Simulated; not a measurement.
**A series of single points on LiNbO$_{2}$**

System: LiNbO$_{2}$ (8 atoms in the cell).
Method: Kohn-Sham DFT of a periodic cell, LDA, built-in PAW, no spin polarisation.

The 6 runs differ only in the geometry, by an even scaling of the cell at fixed fractional positions. The structure derives from an entry of the Crystallography Open Database.

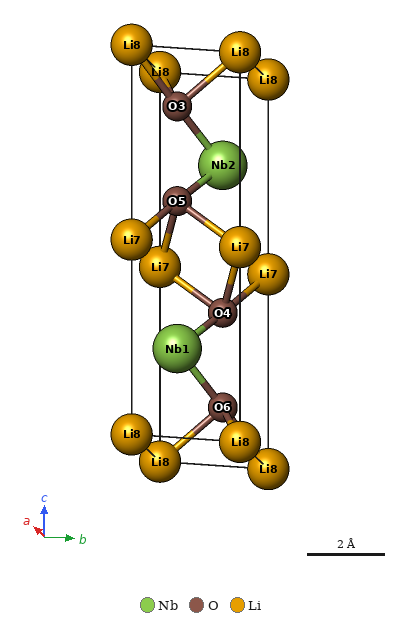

Figure 1. The structure of run 4 (ball-and-stick view of the cell of the calculation, seen at an oblique angle; atoms are numbered from 1 in the order of the input). An atom can appear more than once, as a periodic image.

**Input of run 4**
```yaml
crystal:
  lattice:
    - [2.9403449346, 0.0, 0.0]
    - [-1.4701724673, 2.5464134093, 0.0]
    - [0.0, 0.0, 10.5282669193]
  atoms:
    - { symbol: Nb, position: [0.6666666667, 0.3333333333, 0.25] }
    - { symbol: Nb, position: [0.3333333333, 0.6666666667, 0.75] }
    - { symbol: O, position: [0.6666666667, 0.3333333333, 0.8715] }
    - { symbol: O, position: [0.3333333333, 0.6666666667, 0.3715] }
    - { symbol: O, position: [0.6666666667, 0.3333333333, 0.6285] }
    - { symbol: O, position: [0.3333333333, 0.6666666667, 0.1285] }
    - { symbol: Li, position: [0.0, 0.0, 0.5] }
    - { symbol: Li, position: [0.0, 0.0, 0.0] }
hamiltonian:
  xc: lda
  pseudopotentials: { kind: paw }
kpoints:
  mp_grid: { grid: [10, 10, 3] }
scf:
  occupations: { method: fermi_dirac, width: 0.05 }
output:
  forces: true
  stress: true
  eigenvalues: true
```

Command:
```bash
dft run input.yaml --threads 4 --pin off --max-ram 11264MiB --backend cpu --events-out ev --progress --plain --runs-dir out
```

Run 2 differs from it as follows:
```diff
-    - [2.9403449346, 0.0, 0.0]
-    - [-1.4701724673, 2.5464134093, 0.0]
-    - [0.0, 0.0, 10.5282669193]
+    - [2.8815221876, 0.0, 0.0]
+    - [-1.4407610938, 2.4954714161, 0.0]
+    - [0.0, 0.0, 10.3176448342]
```

**Results, with one run withheld**

```csv
run,volume per atom (Å³),"free energy per atom, from the lowest run given (meV)",pressure (GPa),gap on the mesh (eV)
1,9.081,9.90,9.73,1.73
2,9.274,?,?,?
3,9.467,0.00,−1.13,1.64
4,9.854,13.61,−9.84,1.57
5,10.047,27.72,−13.53,1.53
6,10.240,46.08,−16.84,1.50
```

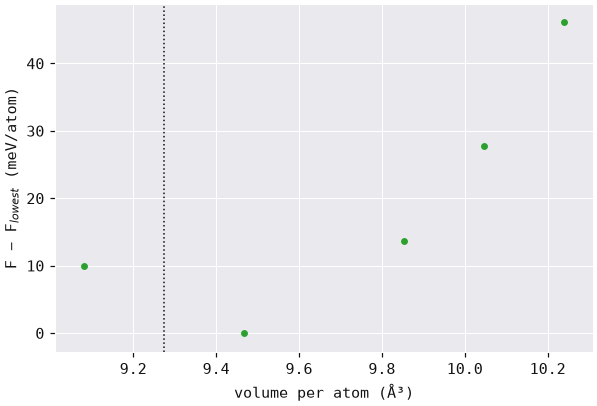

Figure 2. Free energy per atom of the runs given; the dotted line marks run 2.

Fit the runs given and predict run 2.

A cubic polynomial in V^(−2/3) (the Birch–Murnaghan form), fitted to the 5 runs given, misses them by at most 0.01 meV per atom. With x = V^(−2/3) − 0.21952 Å⁻², it reads F = 6.6552 − 2939 x + 3.1644e+05 x² + 2.0102e+05 x³ (meV per atom). At run 2 it gives 1.70 meV per atom, and the run itself gives 1.69. The slope of the fit gives a pressure −dF/dV of 4.01 GPa there, and the run prints 4.00 GPa. The fit has its minimum at 9.423 Å³ per atom, where V d²F/dV² gives 242 GPa. Cell shape and fractional positions are held, so this is the stiffness under even scaling; the relaxed bulk modulus wasn't computed. The gap on the mesh goes, without turning, from 1.73 eV in run 1 to 1.50 eV in run 6; run 2 has 1.68 eV. These are gaps of this functional on this mesh, which can miss the band edges; they aren't the measured gap.

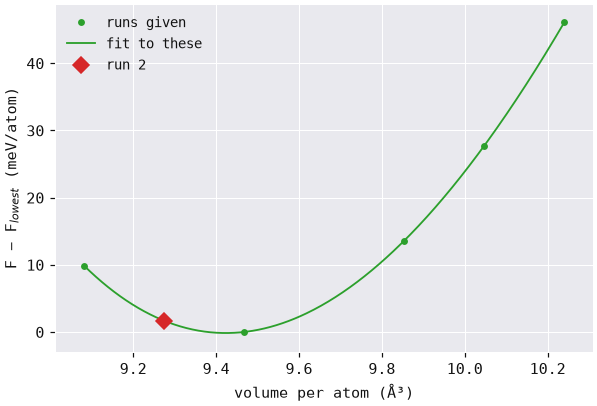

Figure 3. The fit and the withheld run.

**Output, shortened to warnings, some set-up lines, iterations and results (run 2)**
```
Basis set: ecut = 420 eV, 1439 PW (Γ)
Symmetry: 24 space group operations
k-points: 28 of 300
Initial density: superposition of atomic densities (neutral atoms: chi_scale 0, normalization atom), corrected by the library's trained network
[...]
SCF iter   1: F=—  HF=-11519.762093 eV  |F-HF|=—  |Δ(HF+E_count)|=         —  Δρ=2.00e-2  dr2=2.24e-1  ethr=1.77e-3  ⟨swp⟩=6.4  Hψ=4473  notcnv=0
SCF iter   2: F=—  HF=-11519.707743 eV  |F-HF|=—  |Δ(HF+E_count)|=   5.43e-2  Δρ=7.36e-3  dr2=3.02e-2  ethr=4.01e-4  ⟨swp⟩=2.3  Hψ=1577  notcnv=0  defer=53
SCF iter   3: F=—  HF=-11519.699811 eV  |F-HF|=—  |Δ(HF+E_count)|=   7.93e-3  Δρ=1.62e-3  dr2=1.25e-3  ethr=5.40e-5  ⟨swp⟩=2.1  Hψ=1659  notcnv=0  defer=53
SCF iter   4: F=—  HF=-11519.699636 eV  |F-HF|=—  |Δ(HF+E_count)|=   1.76e-4  Δρ=2.64e-4  dr2=2.68e-5  ethr=2.23e-6  ⟨swp⟩=2.0  Hψ=1177  notcnv=0  defer=53
SCF iter   5: F=—  HF=-11519.699631 eV  |F-HF|=—  |Δ(HF+E_count)|=   4.13e-6  Δρ=3.55e-5  dr2=7.20e-7  ethr=4.78e-8  ⟨swp⟩=2.4  Hψ=1551  notcnv=0  defer=53
SCF iter   6: F=-11519.699632 eV  HF=-11519.699632 eV  |F-HF|=1.23e-8  |Δ(HF+E_count)|=   9.79e-8  Δρ=5.46e-6  dr2=2.67e-8  ethr=1.79e-10  ⟨swp⟩=8.2  Hψ=4021  notcnv=0
SCF 1 converged in 6 iterations: F = -11519.699632 eV  dr2 = 2.67e-8
SCF converged after 6 iterations
Free energy (F): -11519.699632 eV
Harris-Foulkes:  -11519.699632 eV  (|F-HF|=1.23e-8)
Internal energy: -11519.699632 eV  (E = F + TS)
E sigma→0 (E₀):  -11519.699632 eV
Fermi energy:    14.953762 eV
--- Per-component energies (eV) ---
  E_band       = -314.414029
  E_kinetic    = 1549.047849
  E_local      = -3335.795556  (includes V_loc(G=0)·N_el)
  E_nonlocal   = 379.051187
  E_hartree    = 1160.270723
  E_xc         = -667.392981
  E_vxc        = -835.465605  (∫ρ·V_xc dr)
  E_paw        = -6555.928293  (= ΣΔE_a)
  E_vpaw       = -391.806439  (= ΣTr[D̂ρ^β])
  E_aug_tail   = 0.010136  (compensation charges beyond the density's cutoff)
  E_ewald      = -4050.201771
  E_core_change = 1.239075  (= ΣΔE_core)
  E_smearing   = -0.000000  (= −TS)
  E_closure    = -0.000000  (closes the sum)
  Σ components = -11519.699632   (vs F -11519.699632, Δ=0.00e0)
--- Forces (eV/Å), atoms counted from 1 ---
  atom   1  Nb    -0.00000000     0.00000000     0.00000000
  atom   2  Nb     0.00000000    -0.00000000     0.00000000
  atom   3  O      0.00000000    -0.00000000     1.33968948
  atom   4  O      0.00000000     0.00000000     1.33968948
  atom   5  O      0.00000000    -0.00000000    -1.33968948
  atom   6  O      0.00000000     0.00000000    -1.33968948
  atom   7  Li     0.00000000    -0.00000000     0.00000000
  atom   8  Li     0.00000000    -0.00000000     0.00000000
  max |Σ_I F_I| component: 7.40e-17 eV/Å
--- Stress (GPa, compression-positive) ---
        2.005333       0.000000       0.000000
        0.000000       2.005333       0.000000
        0.000000       0.000000       8.003946
  P = ⅓ Tr σ = 4.0049 GPa (40.049 kbar)
```

Timing: 6 timed runs behind this (LDA single point; inputs of 8 atoms) needed 1.3 to 1.5 s of wall time each (median 1.4 s), on 4 threads of Arm Neoverse V1. The hosts were shared with other jobs. The program was a development build.
